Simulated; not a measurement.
**What other settings do to the phonons of AlN (F-43m)**

Aim: a phonon run on AlN (F-43m) at the usual settings, then tests of other inputs against it.

Method: DFT LDA, scalar-relativistic, plane waves, PAW; PAW set soft_1.

## Step 1: The starting structure

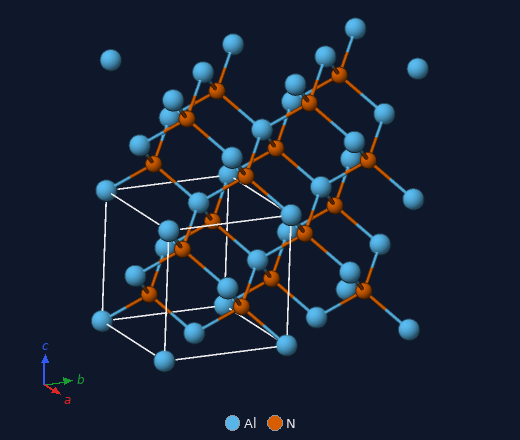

Start, viewed slightly off an axis; aluminium blue, nitrogen orange. 1×2×2 cells are drawn. This picture shows the conventional cell, with its axes. Bonds to atoms that aren't drawn are left out. Some periodic images of atoms are drawn too.

Structure file:

```cif
data_structure
_symmetry_space_group_name_H-M 'P 1'
_symmetry_Int_Tables_number 1
_cell_length_a 3.0703
_cell_length_b 3.0703
_cell_length_c 3.0703
_cell_angle_alpha 60.000
_cell_angle_beta 60.000
_cell_angle_gamma 60.000
_cell_volume 20.47
loop_
_atom_site_label
_atom_site_type_symbol
_atom_site_fract_x
_atom_site_fract_y
_atom_site_fract_z
_atom_site_occupancy
Al1 Al 0.00000 0.00000 0.00000 1
N2 N 0.75000 0.75000 0.75000 1
```

## Step 2: Linear response at the zone centre

The cell comes from relaxations at this level that are not shown. The zone centre comes first: it holds the modes that light can see, as far as symmetry allows. The response to a homogeneous field gives the Born charges and the dielectric tensor, and its change with displacement the Raman tensors.

The input, input.yaml:

```yaml
crystal:
  lattice:
    - [0.0, 2.1710348887, 2.1710348887]
    - [2.1710348887, 0.0, 2.1710348887]
    - [2.1710348887, 2.1710348887, 0.0]
  atoms:
    - { symbol: Al, position: [0.0, 0.0, 0.0] }
    - { symbol: "N", position: [0.75, 0.75, 0.75] }
kpoints:
  mp_grid: { grid: [8, 8, 8] }
hamiltonian:
  xc: lda
  pseudopotentials: { kind: paw, paw: { folder: soft_1 }, xc_functional: pbe }
scf:
  occupations: { method: fixed }
output:
  eigenvalues: true
phonons:
  method: dfpt
  dielectric: true
  rigid_motions: translations
  raman: true
```

On the command line:

```
dft run input.yaml --threads 4 --pin off --max-ram 10240MiB --backend cpu --events-out ev --progress --plain --runs-dir out
```

Numbers of over 12 decimals in the logs are rounded to 6 here.

What it wrote:

```text
Engine: dft, x86_64-unknown-linux-gnu
Pseudopotentials: kind: paw
Pseudopotential: Al, paw, valence charge 3, recommended cutoff 420 eV (normal), soft_1/Al.paw
Pseudopotential: N, paw, valence charge 5, recommended cutoff 420 eV (normal), soft_1/N.paw
Functional definition: SPW92
  exchange = slater_x
  correlation = pw_c
Crystal: 2 atoms, lattice volume = 20.466 Å³
Basis set: ecut = 420 eV, 411 PW (Γ), exchange–correlation on 48×48×48 points (8 copies of the dense FFT grid, shifted against one another)
Bands: 8, of which v1, the nominal top of the filled ones, is band 4 counted from 1 (3 counted from 0)
Symmetry: 24 space group operations
k-points: 95 of 512 (irreducible under 4 space group operations, time reversal used)
Non-local potential: Al, projectors of the file, l = 0: 2, l = 1: 2, l = 2: 1
Non-local potential: N, projectors of the file, l = 0: 2, l = 1: 2, l = 2: 1
PAW form: soft (Blöchl's): semilocal exchange-correlation on the pseudo side does not see the compensation charge
PAW frozen core: Al, regenerated for the run's functional, and the local potential with it (the file was generated under x = pbe(κ = 0.804, μ = 0.219515), c = pbe(β = 0.066725))
PAW frozen core: N, regenerated for the run's functional, and the local potential with it (the file was generated under x = pbe(κ = 0.804, μ = 0.219515), c = pbe(β = 0.066725))
PAW one-centre angular grid: Al, 110 points (default); XC on 64 Gauss nodes
PAW one-centre angular grid: N, 110 points (default); XC on 64 Gauss nodes
Initial density: superposition of atomic densities (chi_scale 0.1, normalization cell, long waves kept (reshape's long-wave potential 0.00 eV rms))
Initial wavefunctions: pseudopotential atomic-orbital guess
Functional: x = slater, c = lda
SCF iter   1: F=—  HF=-891.330789 eV  |F-HF|=—  |Δ(HF+E_count)|=         —  Δρ=1.37e-1  dr2=4.64e0  ethr=3.10e-3  ⟨swp⟩=4.2  Hψ=4961  notcnv=0  defer=6
preconditioner: auto → none  [insulator: Δε(μ)=5.624 eV  Ē_g=16.612 eV  n_scr=0 (ndim 8)  ℏωp=23.2 eV  f_vac=0.000  ε∞_Penn≈3.0]
SCF iter   2: F=—  HF=-890.057818 eV  |F-HF|=—  |Δ(HF+E_count)|=    1.27e0  Δρ=7.76e-2  dr2=7.50e-1  ethr=3.10e-3  ⟨swp⟩=2.7  Hψ=2371  notcnv=0  defer=131
SCF iter   3: F=—  HF=-889.831444 eV  |F-HF|=—  |Δ(HF+E_count)|=   2.26e-1  Δρ=2.21e-2  dr2=5.17e-2  ethr=3.10e-3  ⟨swp⟩=2.5  Hψ=1721  notcnv=0  defer=163
SCF iter   4: F=—  HF=-889.811075 eV  |F-HF|=—  |Δ(HF+E_count)|=   2.04e-2  Δρ=8.43e-4  dr2=4.60e-5  ethr=6.46e-4  ⟨swp⟩=2.0  Hψ=946  notcnv=0  defer=188
SCF iter   5: F=—  HF=-889.811046 eV  |F-HF|=—  |Δ(HF+E_count)|=   2.88e-5  Δρ=2.73e-4  dr2=5.67e-6  ethr=5.75e-7  ⟨swp⟩=2.0  Hψ=1142  notcnv=0  defer=182
SCF iter   6: F=—  HF=-889.811042 eV  |F-HF|=—  |Δ(HF+E_count)|=   4.06e-6  Δρ=2.79e-5  dr2=7.38e-8  ethr=7.09e-8  ⟨swp⟩=2.0  Hψ=1140  notcnv=0  defer=7
SCF iter   7: F=—  HF=-889.811042 eV  |F-HF|=—  |Δ(HF+E_count)|=   5.37e-7  Δρ=4.64e-6  dr2=1.93e-9  ethr=9.22e-10  ⟨swp⟩=2.0  Hψ=1083  notcnv=0  defer=3
SCF iter   8: F=-889.811042 eV  HF=-889.811042 eV  |F-HF|=3.41e-13  |Δ(HF+E_count)|=  2.14e-10  Δρ=1.38e-7  dr2=1.49e-12  ethr=1.25e-12  ⟨swp⟩=6.0  Hψ=3495  notcnv=0
SCF 1 converged in 8 iterations: F = -889.811042 eV  dr2 = 1.49e-12
  greatest PAW one-centre occupation: 0.783 electrons in one spin orbital (limit 2), on the N atom at site 1 (counted from 0), in its partial waves of l = 0
DFPT response loops at Γ: preconditioner auto → none (the input reference at scf.mixing.eps_inf says where Resta's filter doesn't serve); β = 0.50; Broyden in place of MSR1
── the response to a field inside a basis, on 10×10×10 k-points: an SCF that follows is theirs, and a resumed run solves both again ──
Bands: 5, of which v1, the nominal top of the filled ones, is band 4 counted from 1 (3 counted from 0)
k-points: 110
Initial density: handed on by an earlier stage of this run
Initial wavefunctions: pseudopotential atomic-orbital guess (no wavefunctions were taken with the density)
Eigensolver: Dense (110 Hₖ)
SCF iter   1: F=—  HF=-889.813615 eV  |F-HF|=—  |Δ(HF+E_count)|=         —  Δρ=5.28e-4  dr2=7.20e-6  ethr=1.00e-1
preconditioner: auto → none  [insulator: Δε(μ)=3.436 eV  Ē_g=11.396 eV  n_scr=0 (ndim 8)  ℏωp=23.2 eV  f_vac=0.000  ε∞_Penn≈5.2]
SCF iter   2: F=—  HF=-889.813616 eV  |F-HF|=—  |Δ(HF+E_count)|=   9.20e-7  Δρ=2.57e-4  dr2=2.07e-6  ethr=9.00e-8
SCF iter   3: F=—  HF=-889.813616 eV  |F-HF|=—  |Δ(HF+E_count)|=   8.43e-7  Δρ=8.48e-5  dr2=1.01e-6  ethr=2.59e-8
SCF iter   4: F=—  HF=-889.813616 eV  |F-HF|=—  |Δ(HF+E_count)|=   2.90e-7  Δρ=7.56e-6  dr2=3.02e-9  ethr=1.27e-8
SCF iter   5: F=-889.813616 eV  HF=-889.813616 eV  |F-HF|=4.55e-13  |Δ(HF+E_count)|=  3.37e-10  Δρ=1.36e-7  dr2=8.84e-13  ethr=3.78e-11
SCF 1 converged in 5 iterations: F = -889.813616 eV  dr2 = 8.84e-13
DFPT response loops at Γ: mixed as the last ones told, above
DFPT response loops at Γ: mixed as the last ones told, above
SCF converged after 8 iterations
Free energy (F): -889.811042 eV
Harris-Foulkes:  -889.811042 eV  (|F-HF|=3.41e-13)
Internal energy: -889.811042 eV  (E = F + TS)
E sigma→0 (E₀):  -889.811042 eV
Fermi energy:    6.855952 eV
--- Per-component energies (eV) ---
  E_band       = 14.528391
  E_kinetic    = 156.782083
  E_local      = -208.050734  (includes V_loc(G=0)·N_el)
  E_nonlocal   = 46.757450
  E_hartree    = 75.721134
  E_xc         = -98.122792
  E_vxc        = -106.825084  (∫ρ·V_xc dr)
  E_paw        = -564.660886  (= ΣΔE_a)
  E_vpaw       = -25.578484  (= ΣTr[D̂ρ^β])
  E_aug_tail   = 0.000892  (compensation charges beyond the density's cutoff)
  E_ewald      = -298.373949
  E_core_change = 0.135761  (= ΣΔE_core)
  E_smearing   = -0.000000  (= −TS)
  E_closure    = 0.000000  (closes the sum)
  Σ components = -889.811042   (vs F -889.811042, Δ=0.00e0)
--- Band table (eV; the first three rows and the last of 95) ---
  k-point 0: bands = ["-8.0588", "6.8560", "6.8560", "6.8560", "11.2430", "19.3862", "19.3862", "19.3862"]
  k-point 1: bands = ["-7.8224", "5.6824", "6.7769", "6.7769", "12.1575", "18.8216", "19.5573", "19.5573"]
  k-point 2: bands = ["-7.1705", "3.5734", "6.5982", "6.5982", "13.4348", "17.8254", "19.1317", "19.1317"]
  k-point 94: bands = ["-5.1556", "3.0231", "3.3276", "4.1009", "12.8587", "18.1958", "18.8608", "19.0860"]
--- Phonons (Γ-DFPT): 2 representative perturbations + reference, on 95 of 512 k-points (Σ response iterations 6) ---
  k mesh reduced under 4 symmetry operations, with k and −k counted as one. Each operation leaves every solved perturbation unchanged. A smaller set is not considered because the run solves the response to a homogeneous field
  ASR residual: 8.136e-5 → 0.000e0 eV/Å²; symmetrization residual: 1.249e-7 eV/Å²
  ASR residual per site (eV/Å²): 2.53e-5 8.14e-5
  Γ frequencies (cm⁻¹): 0.00 0.00 0.00 665.01 665.01 665.01
  ε∞ (high-frequency dielectric tensor):
        4.539382     0.000000    -0.000000
        0.000000     4.539382     0.000000
       -0.000000     0.000000     4.539382
  ε⁰ (static dielectric tensor: ions relaxed, cell fixed):
        8.355364    -0.000000     0.000000
       -0.000000     8.355364     0.000000
        0.000000     0.000000     8.355364
  ε⁰ − ε∞ (ionic part):
        3.815983    -0.000000     0.000000
       -0.000000     3.815983     0.000000
        0.000000     0.000000     3.815983
  softest optical mode at Γ: 665.01 cm⁻¹; the repairs (sum rule, projections) moved no ω² at Γ by more than (1.26 cm⁻¹)²
  Born effective charges Z* (e; rows j = field, columns β = displacement):
    site 0:
         2.54397   -0.00000    0.00000
         0.00000    2.54397    0.00000
         0.00000    0.00000    2.54397
    site 1:
        -2.54397    0.00000   -0.00000
        -0.00000   -2.54397   -0.00000
        -0.00000   -0.00000   -2.54397
  Z* charge neutrality: 8.298e-4 e pre-enforcement
  solved inside a basis spanned on kpoints, on 10×10×10 k-points transformed towards the longest dipole: ε∞ is read to err by 1.1e-2, Z* by 8.8e-3 e (field_mesh: kpoints solves on kpoints); Z* is corrected for what the basis lacks
  Raman tensors (in the event stream and the table raman_tensors.tsv): an entry may err by 7.2e-4 Å², one of the second-order susceptibility by 1.4e-3 pm/V (basis, points and sum rule); their sum over the sites missed zero by 1.375e-6 Å² ahead of its enforcement
  optical modes at Γ without the LO–TO term, one row a degenerate level:
      ω (cm⁻¹)  modes    IR ((D/Å)²/amu)  static Raman (Å⁴/amu)  depolarisation
        665.01      3            48.5799                16.1300           0.750
  optical modes at Γ + LO–TO along q̂ = [1.0000, 0.0000, 0.0000]:
      ω (cm⁻¹)  modes    IR ((D/Å)²/amu)  static Raman (Å⁴/amu)  depolarisation
        665.01      2            32.3866                10.7533           0.750
        902.22      1            16.1933                 4.9432           0.750
  optical modes at Γ + LO–TO along q̂ = [0.0000, 1.0000, 0.0000]:
      ω (cm⁻¹)  modes    IR ((D/Å)²/amu)  static Raman (Å⁴/amu)  depolarisation
        665.01      2            32.3866                10.7533           0.750
        902.22      1            16.1933                 4.9432           0.750
  optical modes at Γ + LO–TO along q̂ = [0.0000, 0.0000, 1.0000]:
      ω (cm⁻¹)  modes    IR ((D/Å)²/amu)  static Raman (Å⁴/amu)  depolarisation
        665.01      2            32.3866                10.7533           0.750
        902.22      1            16.1933                 4.9432           0.750
```

Elapsed: 12 s, on 4 threads of AMD EPYC 9R14 (Zen 4), shared host; peak memory 0.67 GiB; 41 s of CPU time.

The column dr2 measures how far the density is from self-consistency, as an energy; F and HF (Harris–Foulkes) agree once it is small.

Numbers from this step:

| Item | Value |
| --- | --- |
| gap on the k-mesh | 3.250 eV |
| volume per atom | 10.23 Å³ |
| sum-rule residual before enforcement | 8.14e-5 eV/Å² |
| miss of the charge sum rule | 8.30e-4 e |
| estimated error of the dielectric tensor | 0.01139 |
| estimated error of the Born charges | 0.008841 e |
| point group | -43m |
| highest optical mode at the zone centre (no LO-TO term) | 665.0 cm⁻¹ |
| lowest optical zone-centre mode | 665.0 cm⁻¹ |
| mean high-frequency dielectric constant | 4.539 |
| largest Born charge (third of the trace) | 2.544 e |
| mean static dielectric constant | 8.355 |
| top of the zone-centre spectrum with the field | 902.2 cm⁻¹ |

Without the LO-TO term. Patterns of degenerate modes are one choice out of their space. The modes at Γ (shares of kinetic energy by element, %):

```
mode  frequency (cm⁻¹)  symmetry  Al %  N %
   1               0.0  acoustic    66   34
   2               0.0  acoustic    66   34
   3               0.0  acoustic    66   34
   4             665.0        T2    34   66
   5             665.0        T2    34   66
   6             665.0        T2    34   66
```

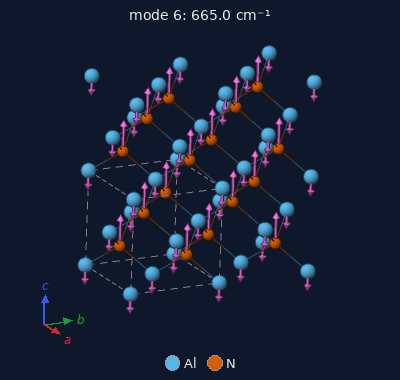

Displacement patterns of mode 6 at Γ; arrows are exaggerated. Bonds to atoms that aren't drawn are left out. 1×2×2 conventional cells are drawn. Some periodic images of atoms are drawn too.

Before it was imposed, the acoustic sum rule was missed by 8.1e-5 eV/Å² and the charge sum rule by 8.3e-4 e. Small misses are needed for a sound result but don't prove that mesh and cutoff are converged. The lowest optical mode is real, 665 cm⁻¹.

## Step 3: Phonons on a q mesh

Stability and thermal properties need the whole zone. Linear response on a 4×4×4 q mesh gives force constants as far as a supercell of that size would, and the tensors from the zone-centre run are typed in so that the long-range dipole term is interpolated apart.

input.yaml, the sections that differ from step 2:

```yaml
phonons:
  method: dfpt
  qmesh: [4, 4, 4]
  temperatures: { t_max: 1000, t_step: 50 }
  qpath:
    path:
      - [[0.0, 0.0, 0.0], [-0.5, -0.5, 0.0], [-0.375, -0.375, 0.25]]
      - [[-0.375, 0.0, 0.375], [0.0, 0.0, 0.0], [0.0, 0.0, 0.5], [-0.5, -0.25, 0.25], [-0.5, -0.5, 0.0]]
    npoints: 10
  non_analytic_term:
    high_frequency_dielectric_tensor: [[4.5394, 0.0, 0.0], [0.0, 4.5394, 0.0], [0.0, 0.0, 4.5394]]
    born_effective_charges:
      - { species: Al, tensor: [[2.544, 0.0, 0.0], [0.0, 2.544, 0.0], [0.0, 0.0, 2.544]] }
      - { species: "N", tensor: [[-2.544, 0.0, 0.0], [0.0, -2.544, 0.0], [0.0, 0.0, -2.544]] }
    source: "zone-centre run at this cell"
# crystal, kpoints, hamiltonian, scf, output: as in step 2
```

What it wrote:

```text
Warning: phonons: the dynamical matrix that this run interpolates holds no multipole term above the dipole-dipole one, and a site of this crystal is no centre of inversion, so its interpolated transverse optical and acoustic branches and sound speeds can stay off near Gamma, and the density of states and the thermodynamics with them. What a run solves at a wave vector of phonons.qpoints, Gamma apart, where the deck admits one, is free of this, and under fd what a larger phonons.supercell samples
[...]
Crystal: 2 atoms, lattice volume = 20.466 Å³
Basis set: ecut = 420 eV, 411 PW (Γ), exchange–correlation on 48×48×48 points (8 copies of the dense FFT grid, shifted against one another)
Bands: 8, of which v1, the nominal top of the filled ones, is band 4 counted from 1 (3 counted from 0)
Symmetry: 24 space group operations
k-points: 29 of 512 (time reversal used)
[...]
SCF iter   1: F=—  HF=-891.330786 eV  |F-HF|=—  |Δ(HF+E_count)|=         —  Δρ=1.37e-1  dr2=4.64e0  ethr=3.10e-3  ⟨swp⟩=4.2  Hψ=1518  notcnv=0  defer=3
[...]
SCF iter   8: F=-889.811042 eV  HF=-889.811042 eV  |F-HF|=5.68e-13  |Δ(HF+E_count)|=  2.16e-10  Δρ=1.35e-7  dr2=1.45e-12  ethr=1.00e-12  ⟨swp⟩=4.6  Hψ=1194  notcnv=0
SCF 1 converged in 8 iterations: F = -889.811042 eV  dr2 = 1.45e-12
[...]
NSCF: frozen V_eff on 29 k-points
[...]
DFPT response loops at q = (0, 0, 0) (fractional): preconditioner auto → none (the input reference at scf.mixing.eps_inf says where Resta's filter doesn't serve); β = 0.50; Broyden in place of MSR1
[...]
SCF converged after 8 iterations
Free energy (F): -889.811042 eV
[...]
Internal energy: -889.811042 eV  (E = F + TS)
E sigma→0 (E₀):  -889.811042 eV
Fermi energy:    6.855952 eV
[...]
--- Band table (eV; the first three rows and the last of 29) ---
[...]
--- Phonons (Γ-DFPT): 2 representative perturbations + reference (Σ response iterations 6) ---
  ASR residual: 7.630e-5 → 0.000e0 eV/Å²; symmetrization residual: 4.199e-7 eV/Å²
  ASR residual per site (eV/Å²): 2.07e-5 7.63e-5
  Γ frequencies (cm⁻¹): 0.00 0.00 0.00 665.01 665.01 665.01
--- Phonons (arbitrary-q DFPT): 8 irreducible q on the 4×4×4 mesh ---
  q = [0.0000, 0.0000, 0.0000] (star 1, of the zone-centre solve; hermiticity 5.60e-8, symmetrization 1.08e-14): -0.00 -0.00 0.00 665.01 665.01 665.01
  q = [0.0000, 0.0000, 0.2500] (star 8, 2 solved perturbations on 288 of 512 k-point pairs; hermiticity 4.15e-8, symmetrization 5.61e-15): 163.96 163.96 369.54 660.98 660.98 844.07
[...]
q = [0.0000, 0.2500, 0.2500] (star 6, 4 solved perturbations in 528 linear systems a pass and spin channel, the states on 164 of 512 k-point pairs; hermiticity 3.60e-8, symmetrization 3.43e-15): 247.34 247.34 351.52 669.10 669.10 845.88
[...]
sum rule: each row above includes the acoustic sum rule's correction from the zone centre's row sums; it moved no ω² by more than (1.22 cm⁻¹)²
  mesh force constants: q→R imaginary residual 3.66e-18; ASR residual 7.630e-5 → 0.000e0 eV/Å²; symmetrization residual 1.421e-14 eV/Å²
  interpolated dispersion: 63 rows × 6 modes
  density of states and harmonic sums: on the 24×24×24 q-mesh, interpolated from the force constants of a 4×4×4 supercell (with the dipole–dipole term of supplied tensors)
  largest difference from the sums on the solved wave vectors: F 7.25e-3 eV, S 1.13e-5 and C_V 3.94e-6 eV/K
  zero-point energy: 0.196130 eV/cell   skipped modes (ω ≤ 0): 3   left out of the sums: 3.62e-5 of the cell's modes: C_V's classical limit lies that fraction below 3 k_B per atom; for a crystal, a wire or a layer, F and S can be off by more, and a phonons.interpolated_qmesh denser along its periods is the remedy for the sampling
```

It took 9.8 s on 4 threads; peak memory 0.61 GiB; 35 s of CPU time.

This step gave:

| Property | Result |
| --- | --- |
| sum-rule residual before enforcement | 7.63e-5 eV/Å² |
| lowest frequency on the path | 0 cm⁻¹ |
| highest frequency on the path or at a solved wavevector | 902.2 cm⁻¹ |
| mean frequency | 527.3 cm⁻¹ |
| Debye temperature (second moment) | 1046 K |
| logarithmic mean frequency | 481.6 cm⁻¹ |
| lowest mode on the q mesh (acoustic modes at Γ apart) | 164.0 cm⁻¹ |
| zero-point energy per atom | 98.06 meV |
| heat capacity at 300 K | 15.03 J/(mol atoms K) |
| vibrational entropy at 300 K | 10.16 J/(mol atoms K) |
| edges of the widest gap between branches, on path and mesh | 591.1, 653.3 cm⁻¹ |

Frequencies (cm⁻¹) solved at each irreducible wavevector; negative means imaginary. Frequencies by wavevector, by row:

```csv
q in reciprocal lattice units,star,mode 1,mode 2,mode 3,mode 4,mode 5,mode 6
0 0 0,1,0,0,0,665,665,665
0 0 0.25,8,164,164,369.5,661,661,844.1
0 0 -0.5,4,226.6,226.6,583.5,655.6,655.6,733.7
0 0.25 0.25,6,247.3,247.3,351.5,669.1,669.1,845.9
0 0.25 -0.5,24,294.5,364.5,511.4,662.4,683.3,744.9
0 0.25 -0.25,12,240.1,363.2,459.5,653.5,689.7,770.5
0 -0.5 -0.5,3,337.9,337.9,591.1,669,669,719
0.25 -0.5 -0.25,6,373.1,419.2,511.8,661.5,673.8,725.3
```

Symmetry leaves 8 wavevectors to solve. The lowest mode among them, the acoustic zeros apart, lies at q = (0, 0, 0.25) and is real, 164 cm⁻¹.

(Continued in part 2 of 3.)

[Logs are printed without paths, hosts, clocks, repeated set-up lines and the standing remarks that a program may print on its own settings, such as how far it seeks lower states.]

[Hosts, paths, dates, database ids (printed as entryN), source tags and the programs' standing remarks are cut or masked in the printed files.]
